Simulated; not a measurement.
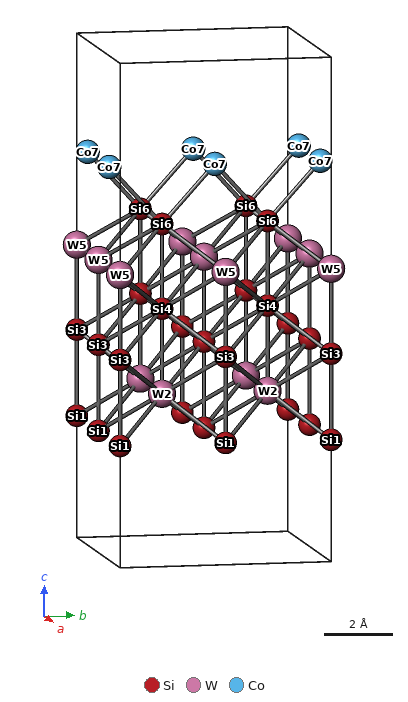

*The starting structure (ball-and-stick view of the 2 × 2 repeat of the cell, with the vacuum cut short, seen slightly off an axis; atoms are numbered from 1 in the order of the input). An atom can appear more than once, as a periodic image.*

Near neighbours in the periodic cell (some may lie outside the picture): Si has 1 Si at 2.59 Å and 4 W at 2.61 Å; W has 9 Si at 2.55 to 2.61 Å; Si has 5 Si at 2.54 to 2.59 Å and 5 W at 2.55 to 2.61 Å; Si has 2 Co at 2.38 Å, 1 Si at 2.54 Å and 4 W at 2.59 Å; Co has 2 Si at 2.38 Å.

**Run report: CoW$_{2}$Si$_{4}$, geometry relaxation (part 1 of 3)**

The run: geometry relaxation of CoW$_{2}$Si$_{4}$ (slab, 7 atoms in the cell). Method and program: DFT PBEsol, scalar-relativistic, plane waves, PAW, spin-polarised.

The structure derives from an entry of the Crystallography Open Database. The input holds or restrains some coordinates. Forces given for the steps count only the free coordinates. It belongs to a series of runs on one base structure; here: Co over the place (0/4, 2/4) of the surface cell, its height relaxed. Figures and captions count atoms from 1; the log counts them from 0 in places.

**Input**
```yaml
crystal:
  lattice:
    - [3.2024995627, 0.0, 0.0]
    - [0.0, 3.2024995627, 0.0]
    - [0.0, 0.0, 25.4948902235]
  atoms:
    - { symbol: Si, position: [0.0, 0.0, 0.3334001412] }
    - { symbol: W, position: [0.5, 0.5, 0.3841362679] }
    - { symbol: Si, position: [0.0, 0.0, 0.4348723945] }
    - { symbol: Si, position: [0.5, 0.5, 0.4844341096] }
    - { symbol: W, position: [0.0, 0.0, 0.534859118] }
    - { symbol: Si, position: [0.5, 0.5, 0.5841633353] }
    - { symbol: Co, position: [0.5, 1.0, 0.6531967763], spin: 3.0 }
basis:
  ecutwfc: 420
kpoints:
  mp_grid: { grid: [9, 9, 1] }
hamiltonian:
  xc: pbesol
scf:
  occupations: { method: gaussian, width: 0.1 }
output:
  forces: true
  eigenvalues: true
  populations: true
  write_density: true
  write_potential: true
  elf: true
  volumetric_format: npy
magnetization:
  spin_polarized: true
relax:
  adjacent_minimum: "off"
  f_tol: 0.02
  max_steps: 25
  constraints: [{ sites: [0, 1, 2, 3, 4, 5] }, { site: 6, fix: xy }]
efield:
  axis: 3
  dipole_correction: true
  ramp_width: 0.04
```

Hardware: 1 thread of AMD EPYC (Zen 3), 32 GiB of memory available, shared host.

Launched with:
```bash
dft run input.yaml --threads 1 --pin off --max-ram 2560MiB --backend cpu --events-out ev --progress --plain --runs-dir out
```

**What the program printed**
```
Engine: dft, x86_64-unknown-linux-gnu
Pseudopotentials: kind: paw
Pseudopotential: Si, paw, valence charge 4, recommended cutoff 420 eV (normal), Si.paw
Pseudopotential: W, paw, valence charge 14, recommended cutoff 420 eV (normal), W.paw
Pseudopotential: Co, paw, valence charge 17, recommended cutoff 420 eV (normal), Co.paw
Functional definition: PBEsol
  exchange = pbesol_x
  correlation = pbesol_c
Crystal: 7 atoms, lattice volume = 261.476 Å³
Basis set: ecut = 420 eV, 5133 PW (Γ), exchange–correlation on 48×48×360 points (8 copies of the dense FFT grid, shifted against one another)
Bands: 39, of which v1, the nominal top of the filled ones, is band 31 counted from 1 (30 counted from 0)
Symmetry: 4 space group operations
k-points: 25 of 81
Non-local potential: Si, projectors of the file, l = 0: 2, l = 1: 2, l = 2: 2
Non-local potential: W, projectors of the file, l = 0: 3, l = 1: 2, l = 2: 2, l = 3: 1
Non-local potential: Co, projectors of the file, l = 0: 3, l = 1: 2, l = 2: 3, l = 3: 1
PAW form: soft (Blöchl's): semilocal exchange-correlation on the pseudo side does not see the compensation charge
PAW frozen core: Si, regenerated for the run's functional, and the local potential with it (the file was generated under x = pbe(κ = 0.804, μ = 0.2195149727645171), c = pbe(β = 0.06672455060314922))
PAW frozen core: W, regenerated for the run's functional, and the local potential with it (the file was generated under x = pbe(κ = 0.804, μ = 0.2195149727645171), c = pbe(β = 0.06672455060314922))
PAW frozen core: Co, regenerated for the run's functional, and the local potential with it (the file was generated under x = pbe(κ = 0.804, μ = 0.2195149727645171), c = pbe(β = 0.06672455060314922))
PAW one-centre angular grid: Si, 110 points (default); XC on 64 Gauss nodes
PAW one-centre angular grid: W, 590 points (default); XC on 64 Gauss nodes
PAW one-centre angular grid: Co, 590 points (default); XC on 64 Gauss nodes
Initial density: superposition of atomic densities (neutral atoms: chi_scale 0, normalization atom)
Starting moments: Σ|m| = 3 μB on 1 of 7 sites
Initial wavefunctions: pseudopotential atomic-orbital guess
Functional: x = pbesol(κ = 0.804, μ = 0.12345679012345678), c = pbesol(β = 0.046)
SCF iter   1: F=—  HF=-28091.251798 eV  |F-HF|=—  |Δ(HF+E_count)|=         —  Δρ=1.87e-2 (↑1.87e-2 ↓1.63e-2)  dr2=2.41e1  dr2_m=6.79e-2  M=2.620 μB ∫|m|=2.887 μB  β_m=1.00  ethr=3.10e-3  p=-0.000 e·Å  D=-1.78e-6 V/Å  ΔV_dip=0.00 eV  dr2_dipole=9.13e-1  V_vac-E_F(+/−)=6.99/6.99 eV  ⟨swp⟩=11.4  Hψ=11935  notcnv=0
Mixer restart at iter 1: flushing history
efield: sawtooth ramp at fractional position 0.9733 (placed from the atoms, in the widest stretch of the axis that holds none; the zero of the levels goes with the place), width 0.0400; the density the first Hamiltonian is built on has a dipole p = -0.000 e·Å; the dipole correction subtracts the counter field D = -1.78e-6 V/Å, which shifts the + side's vacuum level by +0.00 eV against the − side's; the planar-averaged density in the ramp window peaks in size at 3.0e-6 e/Å³
preconditioner: auto → LDOS  [metal: Δε(μ)=0.016 eV  Ē_g=6.555 eV  σ=0.100 eV  W_gap=0.09  n_scr=44 (ndim 8)  ℏωp=14.0 eV  f_vac=0.535  D(μ)=4.67/eV (n_scr^D=14)]
spin=Collinear: LDOS preconditioning applied to the charge; magnetization (m = ρ↑ − ρ↓) channel mixes plain (no charge-response kernel on spin).
SCF iter   2: F=—  HF=-28089.820371 eV  |F-HF|=—  |Δ(HF+E_count)|=    1.43e0  Δρ=1.55e-2 (↑1.55e-2 ↓9.94e-3)  dr2=7.92e0  dr2_m=4.82e-2  M=2.499 μB ∫|m|=2.774 μB  β_m=0.43  ethr=3.10e-3  p=-0.016 e·Å  D=-1.09e-2 V/Å  ΔV_dip=0.28 eV  dr2_dipole=1.20e0  V_vac-E_F(+/−)=5.82/5.55 eV  ⟨swp⟩=3.1  Hψ=3455  notcnv=0  defer=87
density mixer auto → msr1: a metal under ldos (density of states about μ 1.57 of a free-electron gas's, 44 screened modes)
SCF iter   3: F=—  HF=-28089.476675 eV  |F-HF|=—  |Δ(HF+E_count)|=   3.44e-1  Δρ=1.17e-2 (↑1.17e-2 ↓6.78e-3)  dr2=5.36e-1  dr2_m=1.70e-1  M=2.092 μB ∫|m|=2.508 μB  β_m=0.72  ethr=3.10e-3  p=-0.012 e·Å  D=-8.36e-3 V/Å  ΔV_dip=0.21 eV  dr2_dipole=2.02e-1  V_vac-E_F(+/−)=4.47/4.25 eV  ⟨swp⟩=3.2  Hψ=3154  notcnv=0  defer=87
SCF iter   4: F=—  HF=-28089.694514 eV  |F-HF|=—  |Δ(HF+E_count)|=   2.18e-1  Δρ=7.28e-3 (↑7.28e-3 ↓5.77e-3)  dr2=1.04e-1  dr2_m=9.60e-2  M=1.861 μB ∫|m|=2.293 μB  β_m=0.86  ethr=8.78e-4  p=0.012 e·Å  D=8.64e-3 V/Å  ΔV_dip=-0.22 eV  dr2_dipole=2.06e-2  V_vac-E_F(+/−)=4.55/4.77 eV  ⟨swp⟩=3.2  Hψ=3234  notcnv=0  defer=86
SCF iter   5: F=—  HF=-28089.782455 eV  |F-HF|=—  |Δ(HF+E_count)|=         —  Δρ=9.54e-3 (↑4.81e-3 ↓9.54e-3)  dr2=1.66e-1  dr2_m=1.20e-1  M=1.540 μB ∫|m|=1.995 μB  β_m=0.86  ethr=1.70e-4  p=0.012 e·Å  D=8.37e-3 V/Å  ΔV_dip=-0.21 eV  dr2_dipole=4.00e-2  V_vac-E_F(+/−)=4.37/4.58 eV  ⟨swp⟩=2.2  Hψ=3314  notcnv=0  defer=86
SCF iter   6: F=—  HF=-28089.797771 eV  |F-HF|=—  |Δ(HF+E_count)|=   1.53e-2  Δρ=2.07e-3 (↑2.07e-3 ↓1.83e-3)  dr2=2.02e-1  dr2_m=7.91e-4  M=1.471 μB ∫|m|=1.897 μB  β_m=0.75  ethr=1.70e-4  p=0.013 e·Å  D=8.66e-3 V/Å  ΔV_dip=-0.22 eV  dr2_dipole=5.29e-2  V_vac-E_F(+/−)=4.17/4.39 eV  ⟨swp⟩=2.3  Hψ=3069  notcnv=0  defer=89
SCF iter   7: F=—  HF=-28089.784076 eV  |F-HF|=—  |Δ(HF+E_count)|=   1.37e-2  Δρ=6.54e-4 (↑6.03e-4 ↓6.54e-4)  dr2=3.05e-2  dr2_m=1.29e-4  M=1.501 μB ∫|m|=1.919 μB  β_m=0.80  ethr=1.70e-4  p=0.012 e·Å  D=8.17e-3 V/Å  ΔV_dip=-0.21 eV  dr2_dipole=9.07e-3  V_vac-E_F(+/−)=4.28/4.49 eV  ⟨swp⟩=2.1  Hψ=2728  notcnv=0  defer=88
SCF iter   8: F=—  HF=-28089.783779 eV  |F-HF|=—  |Δ(HF+E_count)|=   2.98e-4  Δρ=3.14e-4 (↑3.05e-4 ↓3.14e-4)  dr2=2.58e-3  dr2_m=9.87e-5  M=1.519 μB ∫|m|=1.928 μB  β_m=0.72  ethr=4.99e-5  p=0.011 e·Å  D=7.34e-3 V/Å  ΔV_dip=-0.19 eV  dr2_dipole=4.45e-4  V_vac-E_F(+/−)=4.36/4.55 eV  ⟨swp⟩=1.5  Hψ=2140  notcnv=0  defer=87
SCF iter   9: F=—  HF=-28089.783560 eV  |F-HF|=—  |Δ(HF+E_count)|=   2.18e-4  Δρ=1.64e-4 (↑5.67e-5 ↓1.64e-4)  dr2=5.37e-5  dr2_m=1.43e-5  M=1.518 μB ∫|m|=1.924 μB  β_m=0.82  ethr=4.23e-6  p=0.011 e·Å  D=7.33e-3 V/Å  ΔV_dip=-0.19 eV  dr2_dipole=3.32e-7  V_vac-E_F(+/−)=4.38/4.57 eV  ⟨swp⟩=2.1  Hψ=2792  notcnv=0  defer=88
SCF iter  10: F=—  HF=-28089.783639 eV  |F-HF|=—  |Δ(HF+E_count)|=   7.92e-5  Δρ=8.23e-5 (↑6.97e-5 ↓8.23e-5)  dr2=1.37e-4  dr2_m=3.91e-6  M=1.518 μB ∫|m|=1.923 μB  β_m=0.82  ethr=8.80e-8  p=0.011 e·Å  D=7.37e-3 V/Å  ΔV_dip=-0.19 eV  dr2_dipole=4.48e-5  V_vac-E_F(+/−)=4.38/4.57 eV  ⟨swp⟩=3.0  Hψ=4049  notcnv=0  defer=88
SCF iter  11: F=—  HF=-28089.783640 eV  |F-HF|=—  |Δ(HF+E_count)|=   2.53e-7  Δρ=6.25e-5 (↑4.69e-5 ↓6.25e-5)  dr2=1.51e-5  dr2_m=1.25e-6  M=1.519 μB ∫|m|=1.922 μB  β_m=0.81  ethr=8.80e-8  p=0.010 e·Å  D=7.17e-3 V/Å  ΔV_dip=-0.18 eV  dr2_dipole=2.55e-8  V_vac-E_F(+/−)=4.39/4.57 eV  ⟨swp⟩=2.1  Hψ=3498  notcnv=0  defer=88
SCF iter  12: F=—  HF=-28089.783640 eV  |F-HF|=—  |Δ(HF+E_count)|=   8.29e-7  Δρ=4.74e-5 (↑9.31e-6 ↓4.74e-5)  dr2=1.32e-5  dr2_m=1.63e-6  M=1.521 μB ∫|m|=1.923 μB  β_m=0.90  ethr=2.47e-8  p=0.010 e·Å  D=7.16e-3 V/Å  ΔV_dip=-0.18 eV  dr2_dipole=4.45e-6  V_vac-E_F(+/−)=4.39/4.57 eV  ⟨swp⟩=2.4  Hψ=3493  notcnv=0  defer=88
SCF iter  13: F=—  HF=-28089.783642 eV  |F-HF|=—  |Δ(HF+E_count)|=   1.50e-6  Δρ=1.56e-5 (↑8.03e-6 ↓1.56e-5)  dr2=2.98e-6  dr2_m=9.72e-8  M=1.521 μB ∫|m|=1.923 μB  β_m=0.90  ethr=2.16e-8  p=0.010 e·Å  D=7.19e-3 V/Å  ΔV_dip=-0.18 eV  dr2_dipole=7.04e-7  V_vac-E_F(+/−)=4.39/4.57 eV  ⟨swp⟩=1.8  Hψ=2160  notcnv=0  defer=88
SCF iter  14: F=-28089.783641 eV  HF=-28089.783642 eV  |F-HF|=1.44e-6  |Δ(HF+E_count)|=   5.08e-7  Δρ=1.17e-5 (↑4.80e-6 ↓1.17e-5)  dr2=1.21e-6  dr2_m=4.08e-8  M=1.521 μB ∫|m|=1.923 μB  ethr=4.89e-9  p=0.010 e·Å  D=7.21e-3 V/Å  ΔV_dip=-0.18 eV  dr2_dipole=4.05e-7  V_vac-E_F(+/−)=4.39/4.57 eV  ⟨swp⟩=24.6  Hψ=20795  notcnv=0
SCF 1 converged in 14 iterations: F = -28089.783641 eV  dr2 = 1.21e-6
  greatest PAW one-centre occupation: 1.003 electrons in one spin orbital (limit 2), on the Co atom at site 6 (counted from 0), in its partial waves of l = 1
relax step   1: F+E_penalty+E_count = -28089.78364092 eV  Δ(F+E_penalty+E_count) = +0.000e0 eV  max|allowed force component| = 1.701e0 eV/Å  Δτ_max = 0.0000 Å  (14 SCF iters, dr2 threshold 1.00e-5 eV, accepted)
Initial density: handed on by an earlier stage of this run
Starting moments: Σ|m| = 3 μB on 1 of 7 sites; this step starts from the density that it was given
Initial wavefunctions: those handed on with the density
iter 1 solved again at ethr=4.80e-4 eV; its pass at ethr=3.10e-3 eV (dr2=2.93e-1 eV) is discarded
```

Time and hardware: the PBEsol relaxation behind this (7 atoms in its input) needed 7 min of wall time on one thread of AMD EPYC 7R43 (Zen 3). The machine was shared, and the program was a development build.
